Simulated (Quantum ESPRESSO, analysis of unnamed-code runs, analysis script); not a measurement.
# Y_Al in AlN (P6_3mc): levels and formation energies (Quantum ESPRESSO)

At which Fermi levels does Y_Al in AlN (P6_3mc) change its charge? Model: a cell of 72 host atoms with 1 Al taken out and 1 Y put in.

Program: Quantum ESPRESSO 7.5. Level of theory: Quantum ESPRESSO plane-wave DFT, PBEsol, GBRV 1.5 PBEsol potentials. Results are calculated unless marked as measured.

## 1. Starting point

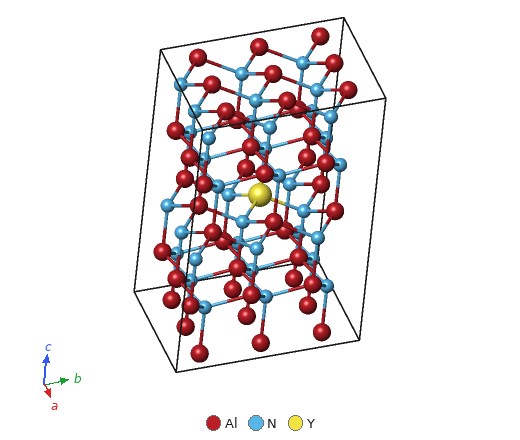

The cell as given, slightly off an axis (aluminium red, nitrogen blue, yttrium yellow). Some periodic images of atoms are drawn too.

The cell holds 72 atoms: 35 Al, 36 N and 1 Y. Its edges and angles: a = 9.345 Å, b = 9.345 Å, c = 9.978 Å, α = 90.0°, β = 90.0°, γ = 120.0°. It derives from AlN (space group P6_3mc). Nearest the centre at fractional (0.444, 0.556, 0.500): Y34 at 0.00 Å, N11 at 1.89 Å, N43 at 1.89 Å, N35 at 1.89 Å, N40 at 1.90 Å, Al9 at 3.08 Å, Al13 at 3.08 Å, Al41 at 3.08 Å.

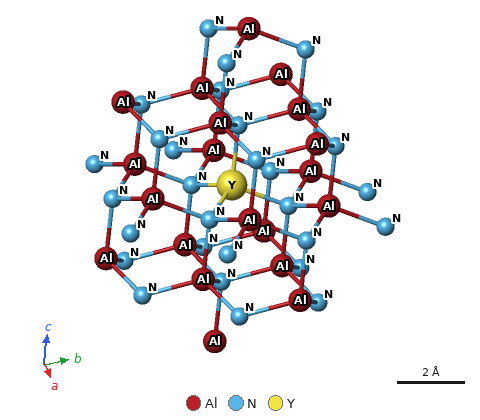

The atoms within 5 Å of the centre.

As a file:

```
CELL_PARAMETERS angstrom
9.34497 0.00000 0.00000
-4.67248 8.09298 0.00000
0.00000 0.00000 9.97783
ATOMIC_POSITIONS crystal
Al 0.22222 0.11111 0.24956
Al 0.11111 0.22222 0.49956
N 0.22222 0.11111 0.44044
N 0.11111 0.22222 0.19044
Al 0.22222 0.11111 0.74956
Al 0.11111 0.22222 0.99956
N 0.22222 0.11111 0.94044
N 0.11111 0.22222 0.69044
Al 0.22222 0.44444 0.24956
Al 0.11111 0.55556 0.49956
N 0.22222 0.44444 0.44044
N 0.11111 0.55556 0.19044
Al 0.22222 0.44444 0.74956
Al 0.11111 0.55556 0.99956
N 0.22222 0.44444 0.94044
N 0.11111 0.55556 0.69044
Al 0.22222 0.77778 0.24956
Al 0.11111 0.88889 0.49956
N 0.22222 0.77778 0.44044
N 0.11111 0.88889 0.19044
Al 0.22222 0.77778 0.74956
Al 0.11111 0.88889 0.99956
N 0.22222 0.77778 0.94044
N 0.11111 0.88889 0.69044
Al 0.55556 0.11111 0.24956
Al 0.44444 0.22222 0.49956
N 0.55556 0.11111 0.44044
N 0.44444 0.22222 0.19044
Al 0.55556 0.11111 0.74956
Al 0.44444 0.22222 0.99956
N 0.55556 0.11111 0.94044
N 0.44444 0.22222 0.69044
Al 0.55556 0.44444 0.24956
Y 0.44444 0.55556 0.49956
N 0.55556 0.44444 0.44044
N 0.44444 0.55556 0.19044
Al 0.55556 0.44444 0.74956
Al 0.44444 0.55556 0.99956
N 0.55556 0.44444 0.94044
N 0.44444 0.55556 0.69044
Al 0.55556 0.77778 0.24956
Al 0.44444 0.88889 0.49956
N 0.55556 0.77778 0.44044
N 0.44444 0.88889 0.19044
Al 0.55556 0.77778 0.74956
Al 0.44444 0.88889 0.99956
N 0.55556 0.77778 0.94044
N 0.44444 0.88889 0.69044
Al 0.88889 0.11111 0.24956
Al 0.77778 0.22222 0.49956
N 0.88889 0.11111 0.44044
N 0.77778 0.22222 0.19044
Al 0.88889 0.11111 0.74956
Al 0.77778 0.22222 0.99956
N 0.88889 0.11111 0.94044
N 0.77778 0.22222 0.69044
Al 0.88889 0.44444 0.24956
Al 0.77778 0.55556 0.49956
N 0.88889 0.44444 0.44044
N 0.77778 0.55556 0.19044
Al 0.88889 0.44444 0.74956
Al 0.77778 0.55556 0.99956
N 0.88889 0.44444 0.94044
N 0.77778 0.55556 0.69044
Al 0.88889 0.77778 0.24956
Al 0.77778 0.88889 0.49956
N 0.88889 0.77778 0.44044
N 0.77778 0.88889 0.19044
Al 0.88889 0.77778 0.74956
Al 0.77778 0.88889 0.99956
N 0.88889 0.77778 0.94044
N 0.77778 0.88889 0.69044
```

Known beforehand: the electronic dielectric constant, (4.51, 4.51, 4.73) along x, y and z, and the static one, (8.19, 8.19, 9.69) along x, y and z, from a response run on this crystal (DFPT, PBEsol, ph.x of Quantum ESPRESSO) at that run's own cell.

The cell's shortest repeat is 9.3 Å.

## 2. Quantum ESPRESSO: the charge states

Each charge needs its own total energy at its own relaxed structure. These runs start from structures relaxed at a lower cutoff in the same cell. A uniform background keeps charged cells neutral.

Method: Quantum ESPRESSO plane-wave DFT, PBEsol, GBRV 1.5 PBEsol potentials. One state in full; the table below says how the others differ.

pw.in reads:

```
&CONTROL
  calculation = 'relax'
  prefix = 'pwscf'
  outdir = './tmp'
  pseudo_dir = './pseudo'
  tprnfor = .true.
  disk_io = 'low'
  nstep = 70
  forc_conv_thr = 0.00097
  etot_conv_thr = 0.0001
/
&SYSTEM
  ibrav = 0
  nat = 72
  ntyp = 3
  ecutwfc = 40
  ecutrho = 324
  nbnd = 153
  occupations = 'fixed'
  nspin = 2
  starting_magnetization(1) = 0.1667
  starting_magnetization(2) = 0.1
  starting_magnetization(3) = 0.0455
  tot_magnetization = 1
  tot_charge = -1
  nosym = .true.
/
&ELECTRONS
  conv_thr = 7d-08
  electron_maxstep = 100
  mixing_beta = 0.3
/
&IONS
  ion_dynamics = 'bfgs'
/
ATOMIC_SPECIES
Al    26.9815 al_pbesol_v1.uspp.F.UPF
N     14.0070 n_pbesol_v1.2.uspp.F.UPF
Y     88.9058 y_pbesol_v1.4.uspp.F.UPF
CELL_PARAMETERS angstrom
   9.3449669907   -0.0000000009    0.0000000000
  -4.6724836458    8.0929788935    0.0000000000
   0.0000000000    0.0000000000    9.9778323650
ATOMIC_POSITIONS crystal
Al     0.2221002089    0.1107276309    0.2500876490
Al     0.1041592275    0.2179991416    0.4998028723
[... 8 atom lines left out ...]
N      0.1886527440    0.4282942791    0.4307116074
[... 1 atom line left out ...]
Al     0.2195945056    0.4425313682    0.7568640130
[... 12 atom lines left out ...]
Al     0.4453187408    0.2196764079    0.4989292287
[... 7 atom lines left out ...]
Y      0.4492197535    0.5592479384    0.4930060110
N      0.5670553874    0.4260032883    0.4252235976
N      0.4435246813    0.5553581946    0.1948737722
Al     0.5580173556    0.4450313832    0.7559569784
[... 2 atom lines left out ...]
N      0.4425279339    0.5538321652    0.7174450214
[... 2 atom lines left out ...]
N      0.5683342524    0.8112110294    0.4246596491
[... 1 atom line left out ...]
Al     0.5591002185    0.7789347637    0.7554848541
[... 12 atom lines left out ...]
Al     0.7741109571    0.5603666306    0.5024332019
[... 7 atom lines left out ...]
Al     0.7741166355    0.8811505512    0.5031234813
[... 5 atom lines left out ...]
N      0.7812924752    0.8919338073    0.6960607589
K_POINTS crystal
1
0.25 0.25 0.25 1.0
```

pp_potential.in reads:

```
&INPUTPP
  prefix = 'pwscf'
  outdir = './tmp'
  filplot = 'potential.dat'
  plot_num = 11
/
&PLOT
  nfile = 1
  filepp(1) = 'potential.dat'
  iflag = 3
  output_format = 6
  fileout = 'potential.cube'
/
```

Run with:

```sh
$ OMP_NUM_THREADS=1 mpirun -n 4 pw.x -in pw.in > pw.out
$ OMP_NUM_THREADS=1 mpirun -n 4 pp.x -in pp_potential.in > pp_potential.out
```

Output:

```text
[shortened: banners, details of potentials and solvers, and blank lines are left out]
     Message from routine setup:
     the system is metallic, specify occupations
     one sub-group per band group will be used
     scalapack distributed-memory algorithm (size of sub-group:  2*  2 procs)
     bravais-lattice index     =            0
     lattice parameter (alat)  =      17.6594  a.u.
     unit-cell volume          =    5092.3587 (a.u.)^3
     number of atoms/cell      =           72
     number of atomic types    =            3
     number of electrons       =       297.00 (up: 149.00, down: 148.00)
     number of Kohn-Sham states=          153
     kinetic-energy cutoff     =      40.0000  Ry
     charge density cutoff     =     324.0000  Ry
     scf convergence threshold =      7.0E-08
     mixing beta               =       0.3000
     number of iterations used =            8  plain     mixing
     energy convergence thresh.=      1.0E-04
     force convergence thresh. =      9.7E-04
     Exchange-correlation= SLA  PW   PSX  PSC
                           (   1   4  10   8   0   0   0)
     nstep                     =           70
     crystal axes: (cart. coord. in units of alat)
               a(1) = (   1.000000  -0.000000   0.000000 )
               a(2) = (  -0.500000   0.866025   0.000000 )
               a(3) = (   0.000000   0.000000   1.067723 )
     PseudoPot. # 1 for Al read from file:
     al_pbesol_v1.uspp.F.UPF
     Pseudo is Ultrasoft + core correction, Zval =  3.0
[...]
PseudoPot. # 2 for N  read from file:
     n_pbesol_v1.2.uspp.F.UPF
     Pseudo is Ultrasoft + core correction, Zval =  5.0
[...]
number of scf cycles    =   1
     number of bfgs steps    =   0
     energy             new  =   -1056.0630745301 Ry
     new trust radius        =       0.0019200395 bohr
[...]
ATOMIC_POSITIONS (crystal)
Al               0.2220853235        0.1107105422        0.2500816204
[...]
Self-consistent Calculation
     iteration #  1     ecut=    40.00 Ry     beta= 0.30
     total energy              =   -1056.06310691 Ry
     estimated scf accuracy    <       0.00000824 Ry
     total magnetization       =     1.00 Bohr mag/cell
[...]
iteration #  4     ecut=    40.00 Ry     beta= 0.30
[...]
k = 0.2500 0.4330 0.2341 ( 21770 PWs)   bands (ev):
   -31.5006 -12.1781 -12.0919 -12.0001  -7.6629  -7.3623  -7.2900  -7.1723
[...]
k = 0.2500 0.4330 0.2341 ( 21770 PWs)   bands (ev):
   -31.4147 -12.1143 -12.0137 -11.8357  -7.6559  -7.3566  -7.2828  -7.1629
[...]
highest occupied, lowest unoccupied level (ev):    11.5605   12.1526
!    total energy              =   -1056.06310750 Ry
     estimated scf accuracy    <       0.00000003 Ry
[...]
total magnetization       =     1.00 Bohr mag/cell
     absolute magnetization    =     1.06 Bohr mag/cell
     convergence has been achieved in   4 iterations
     Forces acting on atoms (cartesian axes, Ry/au):
     atom    1 type  1   force =    -0.00003687   -0.00011575   -0.00026337
[...]
Total force =     0.004295     Total SCF correction =     0.000251
[...]
bfgs converged in   2 scf cycles and   1 bfgs steps
[...]
End of BFGS Geometry Optimization
     Final energy             =   -1056.0631074955 Ry
[...]
ATOMIC_POSITIONS (crystal)
Al               0.2220853235        0.1107105422        0.2500816204
[...]
JOB DONE.
```

Elapsed: 3.6 min, on 4 MPI ranks of Arm Neoverse V1, shared host; peak memory 2.4 GiB; 14 min of CPU time.

The runs, on 4 MPI ranks of Arm Neoverse V1, shared host:

```csv
charge,moment held (μB),k-points,occupations,outcome,force calls,largest force component (eV/Å),time
0,no spin,"one point at (¼, ¼, ¼)",fixed,converged,1,0.020,76 s
−1,1,"one point at (¼, ¼, ¼)",fixed,converged,2,0.024,3.6 min
+1,1,"one point at (¼, ¼, ¼)",fixed,converged,2,0.022,3.9 min
```

## 3. Corrections and levels

A charged cell interacts with its periodic copies and the background. The energy of a point charge, screened by the host's static dielectric constant, removes the leading part. The potential at far atoms (Gaussian weight of 0.7 Å), less the host's and less the model's, gives a shift, which enters times the charge.

The host is the defect-free supercell at the same k-points; band edges come from the unit cell, dense mesh. Chemical potentials: Al (fcc), N (N2 molecule) and Y (hcp), in the same program.

Quantum ESPRESSO, by state, in eV:

```csv
charge,moment (μB),"energy over the host, electrons at the valence top",point-charge term,shift at far sites,its spread,correction
0,0,-1168.47,0.000,0.217,0.046,0.000
−1,1,-1163.61,0.261,0.267,0.079,-0.006
+1,1,-1168.78,0.261,0.181,0.060,0.442
```

Potentials at atomic sites for charge −1, some of the atoms:

```csv
atom,"distance from the model charge, at the starting site (Å)",potential less the host's (eV),point-charge model (eV)
N35,2.172,0.112,0.253
Al58,3.058,0.575,0.059
Al13,3.147,0.187,0.060
Al10,3.174,0.306,0.044
N16,3.642,0.198,-0.008
N72,3.706,0.263,-0.014
Al69,4.382,0.198,-0.064
N68,4.427,0.196,-0.067
N27,4.784,0.128,-0.046
Al57,5.339,0.266,-0.085
Al29,5.366,0.123,-0.086
N71,5.683,0.130,-0.112
Al14,5.882,0.128,-0.104
N20,6.219,0.199,-0.110
Al22,7.337,0.130,-0.130
```

Levels between the charges obtained, the lowest state of each, in eV from the valence top:

```csv
level,corrected,uncorrected
(+1/0),-0.133,0.309
(0/−1),4.855,4.861
```

Limit set by the element alone; other compounds of these elements are not counted. Chemical potentials from the elements' reference states: Al 0.00 eV, N -2.98 eV, Y 0.00 eV. Formation energies (Al-rich), with the Fermi level at the valence top and at the conduction bottom (gap 4.08 eV):

```csv
charge,at valence top (eV),at conduction bottom (eV),correction included (eV)
+1,1.63,5.71,0.44
0,1.50,1.50,0.00
−1,6.35,2.28,-0.01
```

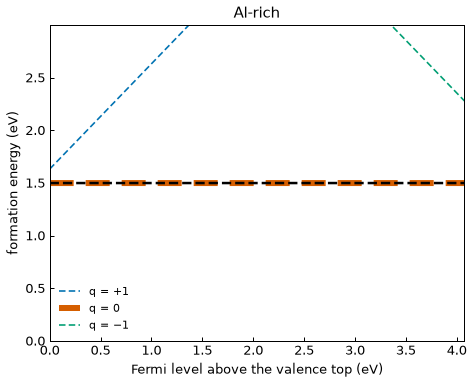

Formation energy against Fermi level; the thick line follows the lowest charge state.

Limit set by the element alone; other compounds of these elements are not counted. Chemical potentials from the elements' reference states: N 0.00 eV, Al -2.98 eV, Y 0.00 eV. Formation energy by charge state (N-rich; gap 4.08 eV):

```csv
charge,at valence top (eV),at conduction bottom (eV),correction included (eV)
+1,-1.35,2.72,0.44
0,-1.49,-1.49,0.00
−1,3.37,-0.71,-0.01
```

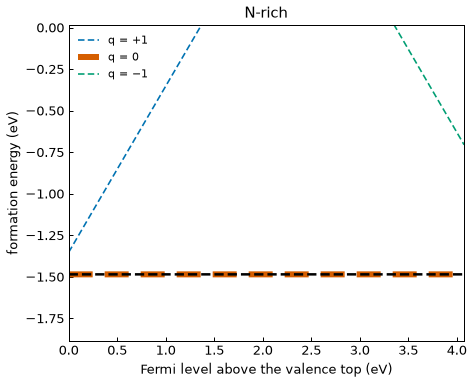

Formation energy against Fermi level; the thick line follows the lowest charge state.

## 4. Outcome

```
gap of the host                                                                                       : 4.08 eV
formation energy at charge 0, Fermi level at the valence top, the exchanged atoms from their elements : 1.50 eV
```

In words: With Quantum ESPRESSO, Y_Al has no stable level inside the gap between charges −1 and +1 (the lowest state changes at (+1/0) -0.13 and (0/−1) 4.85 eV), in a gap of 4.08 eV. The largest correction, 0.442 eV at charge +1, is 0.261 eV from the point charge and 0.181 eV from the shift. Of the steps between neighbouring charges, (+1/0) (-0.13 eV) and (0/−1) (4.85 eV) lie outside the gap. Where such a step puts a carrier into a host band, it costs more at these k-points than at the band edge (no band-filling term is applied), and its value means little; where the carrier stays bound, the too small gap or a large relaxation puts the step outside. At this k-point the host supercell misses the unit cell's energy on a dense mesh by 0.016 eV an atom, so the levels may move on a mesh. At charge +1 the lowest empty level stands within 0.1 eV of the host's valence top or under it, so that hole isn't clearly bound. Under N-rich conditions the lowest formation energy of the charges run is negative for Fermi levels from 0.00 to 4.08 eV. The foreign element is taken from its own standard phase; compounds that it forms with the host's elements would lower its chemical potential, for oxides and fluorides by several eV, and raise these energies as much. Where the chemical potentials rest on the N2 molecule, as in the limit rich in that element, it is taken at 0 K, with no correction of the binding and no zero-point energy. Limits: one k-point off the zone centre stands for the whole zone; PBEsol makes the gap too small and tends to spread out bound carriers.

[Logs are printed without paths, hosts, clocks, repeated set-up lines and the standing remarks that a program may print on its own settings, such as how far it seeks lower states.]

[Hosts, paths, dates, database ids (printed as entryN), source tags and the programs' standing remarks are cut or masked in the printed files.]

[Where a table of states has a column of steps, it counts the stored structures, which are thinned; the runs took as many ionic steps or more.]

[For some hosts the program warned that the k-mesh of the response run may be too coarse for force constants and the static dielectric constant; such warnings are not shown here.]
